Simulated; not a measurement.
## Run report: Ti$_{4}$Al$_{10}$Cr, geometry relaxation (part 1 of 2)

- system: Ti$_{4}$Al$_{10}$Cr (defect cell, 15 atoms in the cell)
- method: DFT PBE, scalar-relativistic, plane waves, PAW, spin-polarised

The structure derives from a Materials Project entry. It belongs to a series of runs on one base structure; here: Cr after trading places with the vacancy, charge +0, atoms relaxed. Figures and captions count atoms from 1; the log counts them from 0 in places.

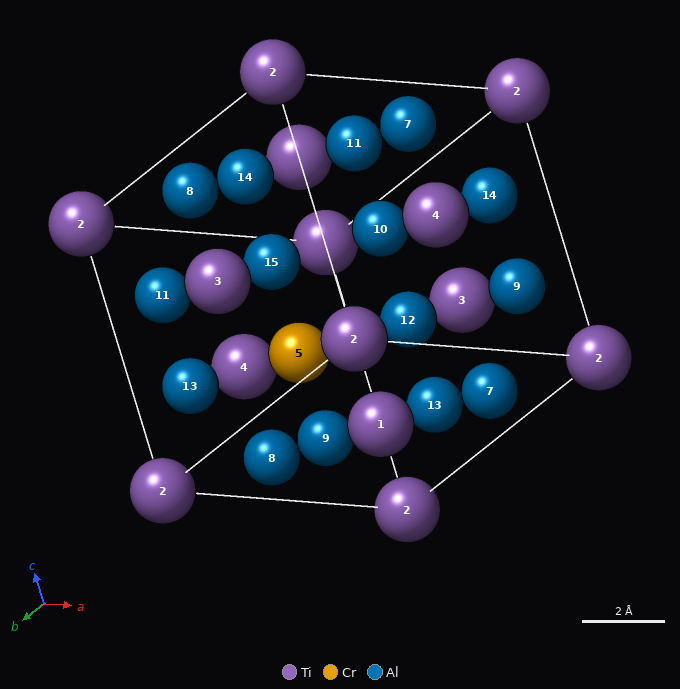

**Figure 1.** The starting structure (spheres-only view of the cell of the calculation, seen at an oblique angle; atoms are numbered from 1 in the order of the input).

**Input file**
```yaml
crystal:
  lattice:
    - [-3.9797267091, 3.9797267091, 3.9797267091]
    - [3.9797267091, -3.9797267091, 3.9797267091]
    - [3.9797267091, 3.9797267091, -3.9797267091]
  atoms:
    - { symbol: Ti, position: [0.5, 0.5, 0.0] }
    - { symbol: Ti, position: [0.0, 0.0, 0.0] }
    - { symbol: Ti, position: [0.0, 0.5, 0.5] }
    - { symbol: Ti, position: [0.5, 0.0, 0.5] }
    - { symbol: Cr, position: [0.25, 0.5, 0.25], spin: 3.13 }
    - { symbol: Al, position: [0.75, 0.75, 0.5] }
    - { symbol: Al, position: [0.75, 0.25, 0.0] }
    - { symbol: Al, position: [0.25, 0.75, 0.0] }
    - { symbol: Al, position: [0.75, 0.0, 0.25] }
    - { symbol: Al, position: [0.75, 0.5, 0.75] }
    - { symbol: Al, position: [0.25, 0.0, 0.75] }
    - { symbol: Al, position: [0.5, 0.25, 0.25] }
    - { symbol: Al, position: [0.0, 0.75, 0.25] }
    - { symbol: Al, position: [0.0, 0.25, 0.75] }
    - { symbol: Al, position: [0.5, 0.75, 0.75] }
basis:
  ecutwfc: 420
  xc_grid: 2
kpoints:
  mp_grid: { grid: [4, 4, 4], shift: [0.5, 0.5, 0.5] }
hamiltonian:
  xc: pbe
scf:
  occupations: { method: gaussian, width: 0.1 }
output:
  forces: true
  stress: false
  eigenvalues: true
  populations: true
  write_density: true
  write_potential: true
  elf: true
  volumetric_format: npy
magnetization:
  spin_polarized: true
relax:
  adjacent_minimum: "off"
  f_tol: 0.02
  max_steps: 60
```

Hardware: 4 threads of Intel Xeon @ 2.70GHz, 189 GiB of memory available, shared host.

Launched with:
```bash
dft run input.yaml --threads 4 --pin off --max-ram 10240MiB --backend cpu --events-out ev --progress --plain --runs-dir out
```

**Log**
```
Engine: dft, x86_64-unknown-linux-gnu
Pseudopotentials: kind: paw
Pseudopotential: Ti, paw, valence charge 12, recommended cutoff 420 eV (normal), Ti.paw
Pseudopotential: Cr, paw, valence charge 14, recommended cutoff 420 eV (normal), Cr.paw
Pseudopotential: Al, paw, valence charge 3, recommended cutoff 420 eV (normal), Al.paw
Functional definition: PBE
  parameter kappa = 0.804
  parameter beta = 0.06672455060314922
  exchange = pbe_x(kappa = kappa, mu = beta*pi^2/3)
  correlation = pbe_c(beta = beta)
Crystal: 15 atoms, lattice volume = 252.127 Å³
Basis set: ecut = 420 eV, 4921 PW (Γ), exchange–correlation on 96×96×96 points (8 copies of the dense FFT grid, shifted against one another)
Bands: 63, of which v1, the nominal top of the filled ones, is band 46 counted from 1 (45 counted from 0)
Symmetry: 2 space group operations
Space group: Cm (ITA 8), of the structure as read, at distance tolerance 6.3e-5 Å
Magnetic group: BNS 8.32 (UNI 39), of the structure as read, at distance tolerance 6.3e-5 Å
k-points: 22 of 64 (time reversal used)
Non-local potential: Ti, projectors of the file, l = 0: 3, l = 1: 2, l = 2: 3, l = 3: 1
Non-local potential: Cr, projectors of the file, l = 0: 3, l = 1: 2, l = 2: 3, l = 3: 1
Non-local potential: Al, projectors of the file, l = 0: 2, l = 1: 2, l = 2: 1
PAW form: soft (Blöchl's): semilocal exchange-correlation on the pseudo side does not see the compensation charge
PAW one-centre angular grid: Ti, 590 points (default); XC on 64 Gauss nodes
PAW one-centre angular grid: Cr, 590 points (default); XC on 64 Gauss nodes
PAW one-centre angular grid: Al, 110 points (default); XC on 64 Gauss nodes
Initial density: superposition of atomic densities (chi_scale 0.1, normalization cell)
Starting moments: Σ|m| = 3.13 μB on 1 of 15 sites
Initial wavefunctions: pseudopotential atomic-orbital guess
Functional: x = pbe(κ = 0.804, μ = 0.2195149727645171), c = pbe(β = 0.06672455060314922)
SCF iter   1: F=—  HF=-18755.383678 eV  |F-HF|=—  |Δ(HF+E_count)|=         —  Δρ=4.33e-2 (↑4.33e-2 ↓2.62e-2)  dr2=1.55e1  dr2_m=2.35e-1  M=3.096 μB ∫|m|=3.472 μB  β_m=0.30  ethr=3.10e-3  ⟨swp⟩=7.3  Hψ=12138  notcnv=0
Mixer restart at iter 1: flushing history
preconditioner: auto → Kerker (q_TF=auto, 2.306 Å⁻¹)  [metal: Δε(μ)=0.003 eV  Ē_g=4.868 eV  σ=0.100 eV  W_gap=0.01  n_scr=54 (ndim 8)  ℏωp=16.9 eV  f_vac=0.000  D(μ)=9.57/eV (n_scr^D=78)]
spin=Collinear: Kerker preconditioning applied to the charge; magnetization (m = ρ↑ − ρ↓) channel mixes plain (no charge-response kernel on spin).
SCF iter   2: F=—  HF=-18755.776001 eV  |F-HF|=—  |Δ(HF+E_count)|=   3.92e-1  Δρ=1.36e-2 (↑1.28e-2 ↓1.36e-2)  dr2=2.37e0  dr2_m=1.84e-2  M=3.038 μB ∫|m|=3.482 μB  β_m=0.34  ethr=3.10e-3  ⟨swp⟩=3.2  Hψ=6170  notcnv=0  defer=346
SCF iter   3: F=—  HF=-18755.347040 eV  |F-HF|=—  |Δ(HF+E_count)|=   4.29e-1  Δρ=9.16e-3 (↑8.96e-3 ↓9.16e-3)  dr2=1.12e0  dr2_m=1.77e-2  M=3.027 μB ∫|m|=3.551 μB  β_m=0.66  ethr=2.57e-3  ⟨swp⟩=2.0  Hψ=3240  notcnv=0  defer=341
SCF iter   4: F=—  HF=-18755.033953 eV  |F-HF|=—  |Δ(HF+E_count)|=   3.13e-1  Δρ=7.62e-3 (↑7.62e-3 ↓6.25e-3)  dr2=8.42e-1  dr2_m=4.49e-3  M=3.020 μB ∫|m|=3.699 μB  β_m=0.52  ethr=1.22e-3  ⟨swp⟩=3.1  Hψ=4469  notcnv=0  defer=347
SCF iter   5: F=—  HF=-18754.995615 eV  |F-HF|=—  |Δ(HF+E_count)|=   3.83e-2  Δρ=3.31e-3 (↑3.31e-3 ↓2.12e-3)  dr2=1.51e-1  dr2_m=2.08e-3  M=3.023 μB ∫|m|=3.727 μB  β_m=0.59  ethr=9.16e-4  ⟨swp⟩=2.8  Hψ=3716  notcnv=0  defer=363
SCF iter   6: F=—  HF=-18755.005093 eV  |F-HF|=—  |Δ(HF+E_count)|=         —  Δρ=3.36e-3 (↑3.36e-3 ↓2.29e-3)  dr2=8.29e-2  dr2_m=1.05e-2  M=3.126 μB ∫|m|=3.842 μB  β_m=0.59  ethr=1.64e-4  ⟨swp⟩=2.0  Hψ=3687  notcnv=0  defer=370
Mixer restart at iter 6: flushing history
SCF iter   7: F=—  HF=-18755.010647 eV  |F-HF|=—  |Δ(HF+E_count)|=   5.55e-3  Δρ=3.49e-3 (↑3.22e-3 ↓3.49e-3)  dr2=2.35e-1  dr2_m=2.52e-3  M=3.151 μB ∫|m|=3.870 μB  β_m=0.33  ethr=9.01e-5  ⟨swp⟩=2.3  Hψ=4365  notcnv=0  defer=365  recentre
SCF iter   8: F=—  HF=-18755.000082 eV  |F-HF|=—  |Δ(HF+E_count)|=   1.06e-2  Δρ=1.95e-3 (↑1.95e-3 ↓1.80e-3)  dr2=4.16e-2  dr2_m=4.01e-3  M=3.135 μB ∫|m|=3.863 μB  β_m=0.37  ethr=9.01e-5  ⟨swp⟩=2.0  Hψ=3698  notcnv=0  defer=369
SCF iter   9: F=—  HF=-18754.996677 eV  |F-HF|=—  |Δ(HF+E_count)|=   3.40e-3  Δρ=9.11e-4 (↑9.11e-4 ↓8.72e-4)  dr2=2.36e-3  dr2_m=1.57e-3  M=3.167 μB ∫|m|=3.898 μB  β_m=0.45  ethr=4.52e-5  ⟨swp⟩=1.6  Hψ=2879  notcnv=0  defer=364
SCF iter  10: F=—  HF=-18754.996954 eV  |F-HF|=—  |Δ(HF+E_count)|=   2.77e-4  Δρ=3.20e-4 (↑1.88e-4 ↓3.20e-4)  dr2=1.66e-3  dr2_m=5.97e-5  M=3.193 μB ∫|m|=3.932 μB  β_m=0.73  ethr=2.56e-6  ⟨swp⟩=2.1  Hψ=4217  notcnv=0  defer=364
SCF iter  11: F=—  HF=-18754.996746 eV  |F-HF|=—  |Δ(HF+E_count)|=   2.08e-4  Δρ=1.07e-4 (↑8.96e-5 ↓1.07e-4)  dr2=1.04e-4  dr2_m=5.41e-6  M=3.196 μB ∫|m|=3.934 μB  β_m=0.73  ethr=1.81e-6  ⟨swp⟩=2.0  Hψ=4167  notcnv=0  defer=363
SCF iter  12: F=—  HF=-18754.996764 eV  |F-HF|=—  |Δ(HF+E_count)|=   1.77e-5  Δρ=1.25e-4 (↑1.25e-4 ↓6.52e-5)  dr2=1.14e-4  dr2_m=2.94e-6  M=3.196 μB ∫|m|=3.932 μB  β_m=0.68  ethr=1.13e-7  ⟨swp⟩=2.2  Hψ=3735  notcnv=0  defer=363
SCF iter  13: F=—  HF=-18754.996789 eV  |F-HF|=—  |Δ(HF+E_count)|=   2.54e-5  Δρ=4.76e-5 (↑4.76e-5 ↓2.68e-5)  dr2=2.07e-5  dr2_m=9.62e-7  M=3.193 μB ∫|m|=3.932 μB  β_m=0.76  ethr=1.13e-7  ⟨swp⟩=2.1  Hψ=4611  notcnv=0  defer=364
SCF iter  14: F=-18754.996782 eV  HF=-18754.996789 eV  |F-HF|=7.32e-6  |Δ(HF+E_count)|=   2.67e-7  Δρ=3.48e-5 (↑3.48e-5 ↓1.46e-5)  dr2=9.24e-6  dr2_m=3.08e-7  M=3.194 μB ∫|m|=3.932 μB  ethr=1.09e-8  ⟨swp⟩=17.6  Hψ=21692  notcnv=0
SCF 1 converged in 14 iterations: F = -18754.996782 eV  dr2 = 9.24e-6
  greatest PAW one-centre occupation: 1.000 electrons in one spin orbital (limit 2), on the Cr atom at site 4 (counted from 0), in its partial waves of l = 0
relax step   1: F+E_penalty+E_count = -18754.99678186 eV  Δ(F+E_penalty+E_count) = +0.000e0 eV  max|allowed force component| = 4.680e-1 eV/Å  Δτ_max = 0.0000 Å  (14 SCF iters, dr2 threshold 1.00e-5 eV, accepted)
Initial density: handed on by an earlier stage of this run
Starting moments: Σ|m| = 3.13 μB on 1 of 15 sites; this step starts from the density that it was given
Initial wavefunctions: those handed on with the density
iter 1 solved again at ethr=2.17e-4 eV; its pass at ethr=3.10e-3 eV (dr2=2.00e-1 eV) is discarded
SCF iter   1: F=—  HF=-18755.206452 eV  |F-HF|=—  |Δ(HF+E_count)|=         —  Δρ=3.79e-3 (↑3.79e-3 ↓3.65e-3)  dr2=2.00e-1  dr2_m=6.72e-3  M=3.181 μB ∫|m|=3.888 μB  β_m=0.30  ethr=2.17e-4  ⟨swp⟩=1.1  Hψ=9985  notcnv=0  defer=346
preconditioner: auto → Kerker (q_TF=auto, 2.306 Å⁻¹)  [metal: Δε(μ)=0.001 eV  Ē_g=4.707 eV  σ=0.100 eV  W_gap=0.01  n_scr=54 (ndim 8)  ℏωp=16.9 eV  f_vac=0.000  D(μ)=9.90/eV (n_scr^D=78)]
spin=Collinear: Kerker preconditioning applied to the charge; magnetization (m = ρ↑ − ρ↓) channel mixes plain (no charge-response kernel on spin).
SCF iter   2: F=—  HF=-18755.193556 eV  |F-HF|=—  |Δ(HF+E_count)|=   1.29e-2  Δρ=2.79e-3 (↑2.79e-3 ↓2.70e-3)  dr2=1.19e-1  dr2_m=3.74e-3  M=3.186 μB ∫|m|=3.887 μB  β_m=0.65  ethr=2.17e-4  ⟨swp⟩=1.0  Hψ=2772  notcnv=0  defer=346
SCF iter   3: F=—  HF=-18755.190948 eV  |F-HF|=—  |Δ(HF+E_count)|=   2.61e-3  Δρ=3.46e-3 (↑3.42e-3 ↓3.46e-3)  dr2=2.71e-1  dr2_m=9.71e-4  M=3.267 μB ∫|m|=3.918 μB  β_m=0.43  ethr=1.29e-4  ⟨swp⟩=2.0  Hψ=4026  notcnv=0  defer=365  recentre
SCF iter   4: F=—  HF=-18755.174095 eV  |F-HF|=—  |Δ(HF+E_count)|=   1.69e-2  Δρ=4.88e-4 (↑4.88e-4 ↓4.81e-4)  dr2=2.66e-3  dr2_m=1.87e-4  M=3.241 μB ∫|m|=3.905 μB  β_m=0.55  ethr=1.29e-4  ⟨swp⟩=2.0  Hψ=3462  notcnv=0  defer=351
SCF iter   5: F=—  HF=-18755.173965 eV  |F-HF|=—  |Δ(HF+E_count)|=   1.30e-4  Δρ=3.69e-4 (↑1.85e-4 ↓3.69e-4)  dr2=5.26e-4  dr2_m=9.97e-5  M=3.261 μB ∫|m|=3.910 μB  β_m=0.61  ethr=2.89e-6  ⟨swp⟩=2.2  Hψ=3663  notcnv=0  defer=351
SCF iter   6: F=—  HF=-18755.174164 eV  |F-HF|=—  |Δ(HF+E_count)|=   2.00e-4  Δρ=1.98e-4 (↑1.75e-4 ↓1.98e-4)  dr2=2.88e-4  dr2_m=5.29e-5  M=3.276 μB ∫|m|=3.915 μB  β_m=0.79  ethr=5.72e-7  ⟨swp⟩=2.3  Hψ=4036  notcnv=0  defer=351
SCF iter   7: F=—  HF=-18755.174161 eV  |F-HF|=—  |Δ(HF+E_count)|=   3.22e-6  Δρ=3.28e-4 (↑3.28e-4 ↓1.18e-4)  dr2=2.67e-4  dr2_m=7.52e-5  M=3.292 μB ∫|m|=3.922 μB  β_m=0.68  ethr=3.13e-7  ⟨swp⟩=2.1  Hψ=4266  notcnv=0  defer=350
SCF iter   8: F=—  HF=-18755.174169 eV  |F-HF|=—  |Δ(HF+E_count)|=   8.36e-6  Δρ=5.02e-5 (↑5.02e-5 ↓4.58e-5)  dr2=1.15e-5  dr2_m=3.72e-6  M=3.291 μB ∫|m|=3.919 μB  β_m=0.65  ethr=2.90e-7  ⟨swp⟩=2.0  Hψ=4596  notcnv=0  defer=351
SCF iter   9: F=—  HF=-18755.174173 eV  |F-HF|=—  |Δ(HF+E_count)|=   3.20e-6  Δρ=4.37e-5 (↑4.37e-5 ↓3.08e-5)  dr2=1.06e-5  dr2_m=1.45e-6  M=3.293 μB ∫|m|=3.919 μB  β_m=0.83  ethr=1.25e-8  ⟨swp⟩=2.0  Hψ=4042  notcnv=0  defer=351
SCF iter  10: F=-18755.174177 eV  HF=-18755.174178 eV  |F-HF|=9.11e-7  |Δ(HF+E_count)|=   5.60e-6  Δρ=1.69e-5 (↑1.54e-5 ↓1.69e-5)  dr2=1.28e-6  dr2_m=4.09e-7  M=3.294 μB ∫|m|=3.919 μB  ethr=1.15e-8  ⟨swp⟩=15.6  Hψ=20948  notcnv=0
SCF 2 converged in 10 iterations: F = -18755.174177 eV  dr2 = 1.28e-6
relax step   2: F+E_penalty+E_count = -18755.17417732 eV  Δ(F+E_penalty+E_count) = -1.774e-1 eV  max|allowed force component| = 1.127e-1 eV/Å  Δτ_max = 0.1300 Å  (10 SCF iters, dr2 threshold 1.37e-5 eV, accepted)
SCF iter   1: F=—  HF=-18755.181815 eV  |F-HF|=—  |Δ(HF+E_count)|=         —  Δρ=9.75e-4 (↑9.75e-4 ↓8.67e-4)  dr2=8.39e-3  dr2_m=1.21e-3  M=3.335 μB ∫|m|=3.950 μB  β_m=0.65  ethr=3.74e-5  ⟨swp⟩=2.0  Hψ=5096  notcnv=0  defer=360
preconditioner: auto → Kerker (q_TF=auto, 2.067 Å⁻¹)  [metal: Δε(μ)=0.009 eV  Ē_g=4.712 eV  σ=0.100 eV  W_gap=0.05  n_scr=42 (ndim 8)  ℏωp=16.9 eV  f_vac=0.000  D(μ)=9.80/eV (n_scr^D=78)]
spin=Collinear: Kerker preconditioning applied to the charge; magnetization (m = ρ↑ − ρ↓) channel mixes plain (no charge-response kernel on spin).
SCF iter   2: F=—  HF=-18755.180785 eV  |F-HF|=—  |Δ(HF+E_count)|=   1.03e-3  Δρ=6.57e-4 (↑6.57e-4 ↓6.55e-4)  dr2=8.38e-3  dr2_m=1.97e-4  M=3.343 μB ∫|m|=3.953 μB  β_m=0.52  ethr=9.12e-6  ⟨swp⟩=1.8  Hψ=3835  notcnv=0  defer=360
SCF iter   3: F=—  HF=-18755.181419 eV  |F-HF|=—  |Δ(HF+E_count)|=   6.34e-4  Δρ=9.34e-4 (↑8.63e-4 ↓9.34e-4)  dr2=1.97e-2  dr2_m=5.18e-5  M=3.334 μB ∫|m|=3.949 μB  β_m=0.39  ethr=9.11e-6  ⟨swp⟩=2.0  Hψ=3312  notcnv=0  defer=360  recentre
SCF iter   4: F=—  HF=-18755.180207 eV  |F-HF|=—  |Δ(HF+E_count)|=   1.21e-3  Δρ=1.00e-4 (↑7.95e-5 ↓1.00e-4)  dr2=1.65e-4  dr2_m=6.08e-6  M=3.344 μB ∫|m|=3.954 μB  β_m=0.43  ethr=9.11e-6  ⟨swp⟩=2.0  Hψ=3074  notcnv=0  defer=360
SCF iter   5: F=—  HF=-18755.180192 eV  |F-HF|=—  |Δ(HF+E_count)|=   1.48e-5  Δρ=5.87e-5 (↑5.87e-5 ↓4.22e-5)  dr2=3.74e-5  dr2_m=2.05e-6  M=3.346 μB ∫|m|=3.954 μB  β_m=0.54  ethr=1.79e-7  ⟨swp⟩=2.0  Hψ=3575  notcnv=0  defer=360
SCF iter   6: F=—  HF=-18755.180182 eV  |F-HF|=—  |Δ(HF+E_count)|=   9.61e-6  Δρ=3.17e-5 (↑2.18e-5 ↓3.17e-5)  dr2=7.28e-6  dr2_m=6.63e-7  M=3.347 μB ∫|m|=3.954 μB  β_m=0.52  ethr=4.06e-8  ⟨swp⟩=2.0  Hψ=3687  notcnv=0  defer=360
SCF iter   7: F=—  HF=-18755.180183 eV  |F-HF|=—  |Δ(HF+E_count)|=   1.87e-7  Δρ=1.49e-5 (↑1.49e-5 ↓1.14e-5)  dr2=1.10e-6  dr2_m=1.70e-7  M=3.347 μB ∫|m|=3.954 μB  β_m=0.65  ethr=7.91e-9  ⟨swp⟩=2.0  Hψ=3552  notcnv=0  defer=360
SCF iter   8: F=—  HF=-18755.180187 eV  |F-HF|=—  |Δ(HF+E_count)|=   4.04e-6  Δρ=8.44e-6 (↑5.68e-6 ↓8.44e-6)  dr2=6.75e-7  dr2_m=6.10e-8  M=3.347 μB ∫|m|=3.954 μB  β_m=0.83  ethr=1.20e-9  ⟨swp⟩=2.0  Hψ=4725  notcnv=0  defer=360
SCF iter   9: F=-18755.180188 eV  HF=-18755.180188 eV  |F-HF|=9.45e-8  |Δ(HF+E_count)|=   1.55e-6  Δρ=4.17e-6 (↑4.17e-6 ↓3.01e-6)  dr2=1.25e-7  dr2_m=1.85e-8  M=3.347 μB ∫|m|=3.954 μB  ethr=7.34e-10  ⟨swp⟩=13.9  Hψ=20029  notcnv=0
SCF 3 converged in 9 iterations: F = -18755.180188 eV  dr2 = 1.25e-7
relax step   3: F+E_penalty+E_count = -18755.18018806 eV  Δ(F+E_penalty+E_count) = -6.011e-3 eV  max|allowed force component| = 1.743e-2 eV/Å  Δτ_max = 0.0163 Å  (9 SCF iters, dr2 threshold 7.93e-7 eV, accepted)
iter 1 solved again at ethr=5.99e-11 eV; its pass at ethr=3.10e-3 eV (dr2=5.51e-8 eV) is discarded
SCF iter   1: F=—  HF=-18755.180188 eV  |F-HF|=—  |Δ(HF+E_count)|=         —  Δρ=3.73e-6 (↑3.73e-6 ↓2.79e-6)  dr2=5.51e-8  dr2_m=1.77e-8  M=3.348 μB ∫|m|=3.954 μB  β_m=0.65  ethr=5.99e-11  ⟨swp⟩=1.0  Hψ=6776  notcnv=0
preconditioner: auto → Kerker (q_TF=auto, 2.067 Å⁻¹)  [metal: Δε(μ)=0.002 eV  Ē_g=4.711 eV  σ=0.100 eV  W_gap=0.01  n_scr=42 (ndim 8)  ℏωp=16.9 eV  f_vac=0.000  D(μ)=9.83/eV (n_scr^D=78)]
spin=Collinear: Kerker preconditioning applied to the charge; magnetization (m = ρ↑ − ρ↓) channel mixes plain (no charge-response kernel on spin).
SCF iter   2: F=-18755.180188 eV  HF=-18755.180188 eV  |F-HF|=6.29e-8  |Δ(HF+E_count)|=   1.02e-8  Δρ=3.49e-6 (↑2.09e-6 ↓3.49e-6)  dr2=7.85e-8  dr2_m=9.12e-9  M=3.348 μB ∫|m|=3.954 μB  ethr=5.99e-11  ⟨swp⟩=5.5  Hψ=13994  notcnv=0
SCF 4 converged in 2 iterations: F = -18755.180188 eV  dr2 = 7.85e-8
relax step   4: F+E_penalty+E_count = -18755.18018810 eV  Δ(F+E_penalty+E_count) = -3.989e-8 eV  max|allowed force component| = 1.747e-2 eV/Å  Δτ_max = 0.0000 Å  (2 SCF iters, accepted)
```

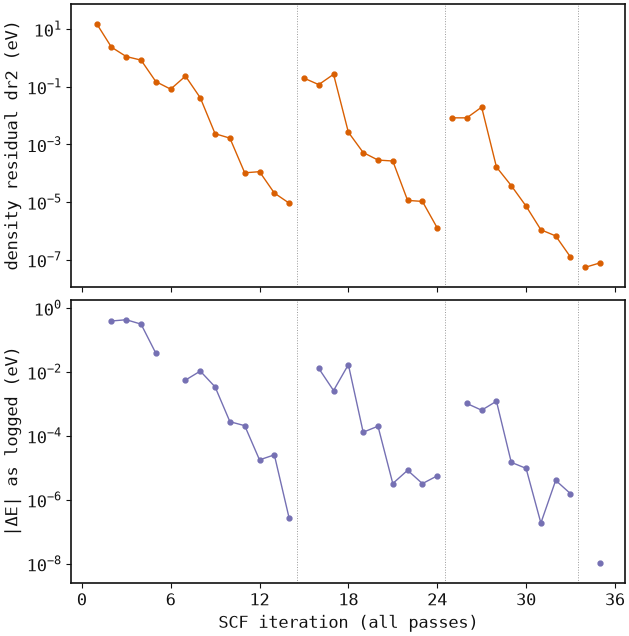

**Figure 2.** Convergence of the self-consistent field: density residual dr2 and size of the energy change against the SCF iteration. The dotted lines part the SCF passes of the relaxation: geometry steps, rejected trials and re-solves on a re-selected basis. The passes take 14, 10, 9 and 2 iterations.

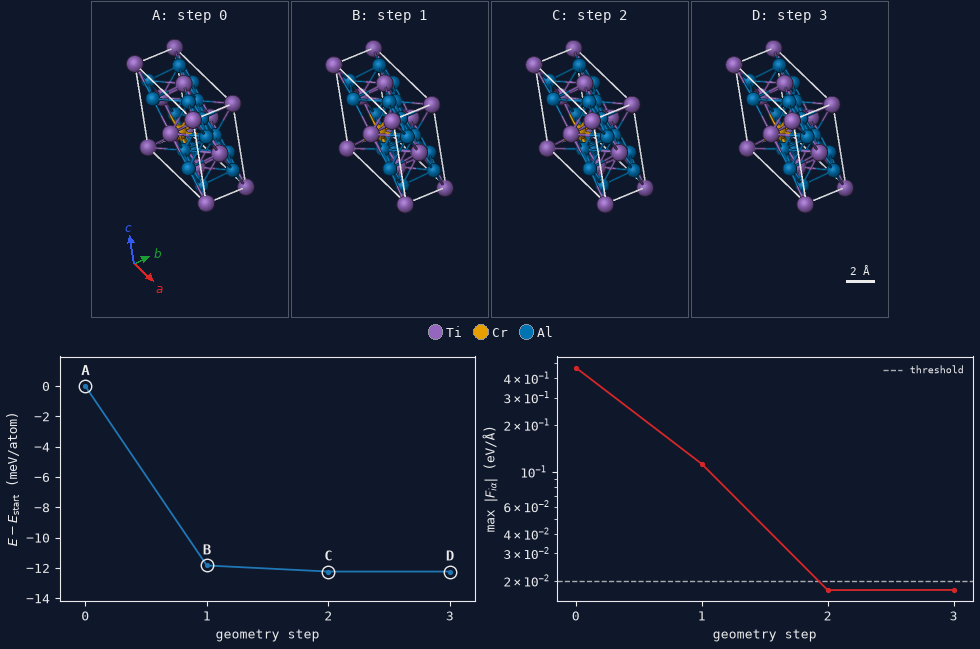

**Figure 3.** Frames of the relaxation (ball-and-stick view of the cell of the calculation, seen slightly off an axis) above the curves, on which the letters mark them (the first geometry is step 0 here and step 1 in the log).

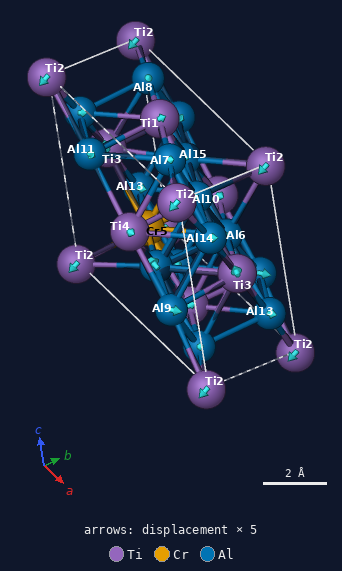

**Figure 4.** Start (faint) and end (solid) with the displacements as teal arrows, magnified 5 times (ball-and-stick view of the cell of the calculation, seen slightly off an axis). The largest moves, 0.12 Å, are those of Al12 and Al15. By element the largest moves are Al 0.12 Å, Ti 0.10 Å, Cr 0.04 Å. The cell doesn't change. Among the contacts that change: Al7–Al12 2.814 → 2.941 Å, Al8–Al11 2.814 → 2.910 Å, Cr5–Al12 2.814 → 2.727 Å, Al6–Al11 2.814 → 2.901 Å. After 3 geometry steps the energy has fallen by 12.2 meV per atom. The largest force component goes from 0.47 to 0.017 eV/Å. (Atoms are counted from 1 in the order of the input.)

Timing: the PBE relaxation behind this (15 atoms in its input) took 1.9 min (wall time) on 4 threads of Intel Xeon at 2.7 GHz. The machine was shared, and the program was a development build.
